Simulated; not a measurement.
# Optical response of BeTe

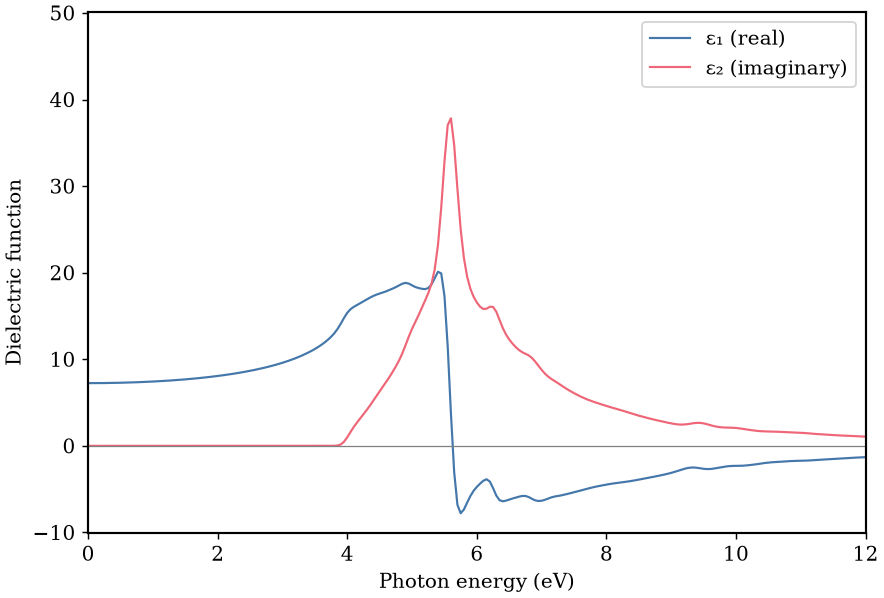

BeTe, cubic, space group F4̄3m (No. 216), with a = 5.540 Å. The run used r²SCAN, from independent transitions between the bands, on a mesh of 8 × 8 × 8 k-points, with Gaussian lines of 0.17 eV full width.

With the ions held still, the dielectric constant at zero frequency is 7.24; its root, 2.69, is the refractive index between the lattice vibrations and the gap. ε₂ is largest at 5.6 eV, where it reaches 37.8. ε₁ turns negative at 5.6 eV. The smallest vertical gap on the mesh is 3.97 eV.

Weak waves in the curves can still stem from the k-mesh. Excitons are missing, so measured absorption is stronger near its onset. Local fields are left out too. The smallest gap of all, 2.22 eV on the mesh, is indirect; the weak absorption that sets in there needs phonons and is missing here. r²SCAN as a rule gives too small gaps, so direct absorption probably starts at a higher energy in the real crystal. Spin–orbit coupling, sizeable for Te, isn't included.

Values given without a source come from calculations.

Cost of the run (SCF and optical response, r2SCAN, BeTe, 2 atoms, k-mesh 8×8×8, cutoff 500 eV, dense mesh 8×8×8): 7.8 s of wall time on 4 threads of Intel Xeon at 2.70GHz, shared host.
